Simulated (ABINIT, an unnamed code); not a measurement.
# A GW chain in ABINIT: BaSnF6 (R-3), part 3 of 3

How does a plane-wave GW calculation on BaSnF6 (R-3) run from the first input to the gap?

ABINIT 10.8.3; PBEsol and many-body steps on it, plane waves. Known limits of the many-body steps: not at the basis limit; exchange with frozen shells missing; no spin-orbit coupling; coarse k mesh.

So far. Step 4 (Empty states on the mesh, 2×2×2 mesh, 98 bands): On this mesh the gap is 5.296 eV. Step 5 (Screening, 2×2×2 mesh, 90 bands, screening to 98 eV): Local fields lower ε∞ by 8 %. On a Γ-centred mesh this coarse the value itself is usually too large, while a short band sum pulls it down.

**6. Self-energy, 2×2×2 mesh, 90 bands, screening to 98 eV**

The self-energy is evaluated for the states that the input lists, and the levels follow from it, in one-shot runs by the linearised quasiparticle equation.

This step: G0W0 on PBEsol, plane waves, norm-conserving pseudopotentials.

File run.abi:

```
acell 3*1.0 Angstrom
rprim 
  3.701286472037 2.136938740979 2.468737320700
  -3.701286472037 2.136938740979 2.468737320700
  0.000000000000 -4.273877481957 2.468737320700
ntypat 3
znucl 56 50 9
natom 8
typat 1 2 3 3 3 3 3 3
xred 
  0.000000000000 0.000000000000 0.000000000000
  0.500000000000 0.500000000000 0.500000000000
  0.270237980000 0.163880790000 0.569378450000
  0.569378450000 0.270237980000 0.163880790000
  0.836119210000 0.430621550000 0.729762020000
  0.430621550000 0.729762020000 0.836119210000
  0.729762020000 0.836119210000 0.430621550000
  0.163880790000 0.569378450000 0.270237980000
pp_dirpath "pseudos"
pseudos "Ba.upf, Sn.upf, F.upf"
ecut 36
ngkpt 2 2 2
nshiftk 1
shiftk 0 0 0
kptopt 1
chksymbreak 0
istwfk *1
occopt 1
irdwfk 1
optdriver 4
nband 90
gwcalctyp 0
ecutsigx 36
symsigma 1
nkptgw 2
kptgw 
  0.5000000000 0.0000000000 0.0000000000
  0.0000000000 0.0000000000 0.0000000000
bdgw 
  32 35
  31 36
ecuteps 3.6
irdscr 1
ppmodel 1
indata_prefix "in"
outdata_prefix "out"
tmpdata_prefix "tmp"
```

Run with:

```
> OMP_NUM_THREADS=1 mpirun -n 4 abinit run.abi > log
```

Numbers of over 12 decimals in the logs are rounded to 6 here.

What it wrote:

```text
.Version 10.8.3 of ABINIT. v10.8.2 released Aug 2026.

 Symmetries : space group R-3 (#148); Bravais hR (rhombohedral)
[... echo of the input left out ...]
== DATASET  1 ==================================================================
-   mpi_nproc: 4, omp_nthreads: 1 (-1 if OMP is not activated)

--- !DatasetInfo
iteration_state: {dtset: 1, }
dimensions: {natom: 8, nkpt: 4, mband: 90, nsppol: 1, nspinor: 1, nspden: 1, mpw: 8173, }
cutoff_energies: {ecut:  36.0, pawecutdg:  -1.0, }
electrons: {nelect:   6.60000000E+01, charge:   0.00000000E+00, occopt:   1.00000000E+00, tsmear:   1.00000000E-02, }

 SIGMA: Calculation of the GW corrections

 Based on a program developped by R.W. Godby, V. Olevano, G. Onida, and L. Reining.
 Incorporated in ABINIT by V. Olevano, G.-M. Rignanese, and M. Torrent.
.Using double precision arithmetic ; gwpc =  8

[... cell and pseudopotentials left out ...]
--------------------------------------------------------------------------------

 ==== K-mesh for the wavefunctions ====
 Number of points in the irreducible wedge :     4
[... list of points left out ...]
 Together with  6 symmetry operations and time-reversal symmetry
 yields     8 points in the full Brillouin Zone.

 ==== Q-mesh for screening function ====
 Number of points in the irreducible wedge :     4
[... list of points left out ...]
 Together with  6 symmetry operations and time-reversal symmetry
 yields     8 points in the full Brillouin Zone.

 vcoul_init : cutoff-mode = AUXILIARY_FUNCTION
 q-points for optical limit:   1
     1)      0.000010    0.000020    0.000030
 setmesh: FFT mesh size selected  =    50x   50x   50
          total number of points  =       125000

 Number of electrons calculated from density =   66.0000; Expected =   66.0000
 average of density, n =  0.083479
 r_s =    1.4194
 omega_plasma =   27.8704 [eV]

 === KS Band Gaps ===
  >>>> For spin  1
   Minimum direct gap =   5.3077 [eV], located at k-point      :   0.0000  0.0000  0.0000
   Fundamental gap    =   5.2959 [eV], Top of valence bands at :   0.5000  0.0000  0.0000
                                       Bottom of conduction at :   0.0000  0.0000  0.0000
 SIGMA fundamental parameters:
 PLASMON POLE MODEL  1
 number of plane-waves for SigmaX                 8173
 number of plane-waves for SigmaC and W            243
 number of plane-waves for wavefunctions          8173
 number of bands                                    90
 number of independent spin polarizations            1
 number of spinorial components                      1
 number of k-points in IBZ                           4
 number of q-points in IBZ                           4
 number of symmetry operations                       6
 number of k-points in BZ                            8
 number of q-points in BZ                            8
 number of frequencies for dSigma/dE                 9
 frequency step for dSigma/dE [eV]                0.25
 number of omega for Sigma on real axis              0
 max omega for Sigma on real axis  [eV]           0.00
 zcut for avoiding poles [eV]                     0.10

 EPSILON^-1 parameters (SCR file):
 dimension of the eps^-1 matrix on file            243
 dimension of the eps^-1 matrix used               243
 number of plane-waves for wavefunctions          8173
 number of bands                                    90
 number of q-points in IBZ                           4
 number of frequencies                               2
 number of real frequencies                          1
 number of imag frequencies                          1

 matrix elements of self-energy operator (all in [eV])

 Perturbative Calculation

--- !SelfEnergy_ee
iteration_state: {dtset: 1, }
kpoint     : [   0.500,    0.000,    0.000, ]
spin       : 1
KS_gap     :    6.419
QP_gap     :   10.553
Delta_QP_KS:    4.134
data: !SigmaeeData |
     Band     E0 <VxcDFT>   SigX SigC(E0)      Z dSigC/dE  Sig(E)    E-E0       E
       32   0.187 -22.587 -30.231   5.591   0.800  -0.250 -24.230  -1.643  -1.456
       33   0.323 -22.681 -30.379   5.626   0.801  -0.249 -24.340  -1.659  -1.336
       34   6.742 -18.621 -13.830  -1.892   0.854  -0.171 -16.146   2.475   9.218
       35   9.169 -11.620  -6.766  -2.605   0.879  -0.138  -9.643   1.976  11.145

--- !SelfEnergy_ee
iteration_state: {dtset: 1, }
kpoint     : [   0.000,    0.000,    0.000, ]
spin       : 1
KS_gap     :    5.308
QP_gap     :    9.085
Delta_QP_KS:    3.777
data: !SigmaeeData |
     Band     E0 <VxcDFT>   SigX SigC(E0)      Z dSigC/dE  Sig(E)    E-E0       E
       31   0.242 -22.696 -30.261   5.552   0.801  -0.249 -24.308  -1.613  -1.371
       32   0.242 -22.696 -30.261   5.552   0.801  -0.249 -24.308  -1.613  -1.371
       33   0.312 -22.543 -30.322   5.658   0.800  -0.250 -24.240  -1.697  -1.385
       34   5.619 -15.649 -11.132  -2.117   0.867  -0.154 -13.569   2.080   7.700
       35  10.112 -12.037  -6.792  -2.656   0.875  -0.143  -9.773   2.264  12.377
       36  10.112 -12.037  -6.792  -2.656   0.875  -0.143  -9.773   2.264  12.377

== END DATASET(S) ==============================================================
================================================================================

 -outvars: echo values of variables after computation  --------
           etotal      0.0000000000E+00
            nband          90
             nkpt           4
          spgroup         148
 [... the other variables as echoed above ...]

 Calculation completed.
```

Numbers from this step:

- G0W0 gap on the points computed: 9.036 eV
- starting gap on the mesh: 5.296 eV
- k of the valence top: 0.5, 0, 0
- k of the conduction bottom: 0, 0, 0
- Z at the valence top: 0.801
- Z at the conduction bottom: 0.867
- least direct G0W0 gap on the computed points: 9.071 eV

The gap on the mesh goes from 5.30 eV to 9.04 eV, a correction of +3.74 eV.

Limits: finite bands, cutoff and mesh; exchange with frozen shells missing; no spin-orbit coupling; coarse k mesh. v1 is the top filled band, c1 the lowest empty one. Levels before and after the correction, in eV, zero at the valence-band top of each column:

```tsv
	conduction bottom	valence top
Kohn-Sham	5.30	0.00
G0W0	9.04	0.00
```

```tsv
	level	energy (eV)
Kohn-Sham	(0.5 0 0) v2	-0.137
Kohn-Sham	(0.5 0 0) v1	0.000
Kohn-Sham	(0.5 0 0) c1	6.419
Kohn-Sham	(0.5 0 0) c2	8.845
Kohn-Sham	Γ v3-v2	-0.082
Kohn-Sham	Γ v1	-0.012
Kohn-Sham	Γ c1	5.296
Kohn-Sham	Γ c2-c3	9.788
G0W0	(0.5 0 0) v2	-0.120
G0W0	(0.5 0 0) v1	0.000
G0W0	(0.5 0 0) c1	10.554
G0W0	(0.5 0 0) c2	12.481
G0W0	Γ v3-v2	-0.035
G0W0	Γ v1	-0.049
G0W0	Γ c1	9.036
G0W0	Γ c2-c3	13.713
```

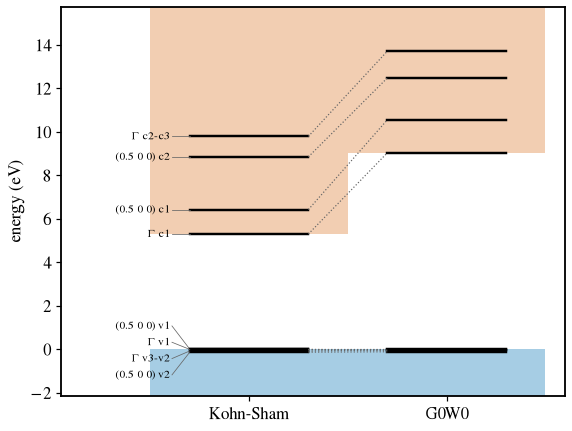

Levels before and after the correction. Shaded: valence and conduction bands.

**8. What came out**

| Item | Value |
| --- | --- |
| PBEsol gap | 5.30 eV, indirect (only 12 meV under the direct gap) |
| G0W0 gap on the mesh | 9.04 eV |
| GW settings | 2×2×2 mesh, 90 bands, screening to 98 eV, Godby-Needs plasmon pole |
| known limits | not at the basis limit; exchange with frozen shells missing; no spin-orbit coupling; coarse k mesh |

In words: G0W0 moves the gap on the mesh from 5.30 eV to 9.04 eV (+3.74 eV), with Z of 0.80 and 0.87 at the edges. Local fields lower the RPA ε∞ on this mesh from 2.61 to 2.41; a Γ-centred mesh this coarse tends to raise both, most where the direct gap is narrow, while a short band sum lowers them. Only 2 of the mesh's irreducible points were corrected, so a valley elsewhere could overtake. Bands and cutoff are finite, so the gap is not at the basis limit. The miss can reach some tenths of an eV and take either sign; the mesh is an error of its own. In the G0W0 run levels were corrected at 2 k points alone, so a gap called «on the mesh» is the least over those, and an edge elsewhere would be missed. The 2×2×2 mesh is coarse for this cell, which bears on the long-range parts of exchange and screening. The norm-conserving file of at least one element keeps a d shell over frozen s and p shells of the same row. Exchange with those shells is missing from the self-energy, an error of 0.3 to 0.9 eV in cases checked, whose sign depends on which edge lies on those atoms. The many-body steps are scalar-relativistic: spin-orbit coupling is not in them.

[Paths, hosts, dates, memory and timing lines, banners, echoed tables and standing remarks are left out of the program output.]

[Logs are printed without paths, hosts, clocks, repeated set-up lines and the standing remarks that a program may print on its own settings, such as how far it seeks lower states.]

[Runs of the session that timed out or met a known fault of the program may be left out.]

[Hosts, paths, dates, database ids (printed as entryN), source tags and the programs' standing remarks are cut or masked in the printed files.]

[G0W0 gaps are taken among the corrected bands and points alone; a level outside them can change the order at an edge.]

[Where the unnamed code stands beside ABINIT at settings called matched, ABINIT's density can come from a denser mesh and the files from another edition; pairs whose starting gaps differed by over 0.03 eV were left out, so agreement reads better than it is.]
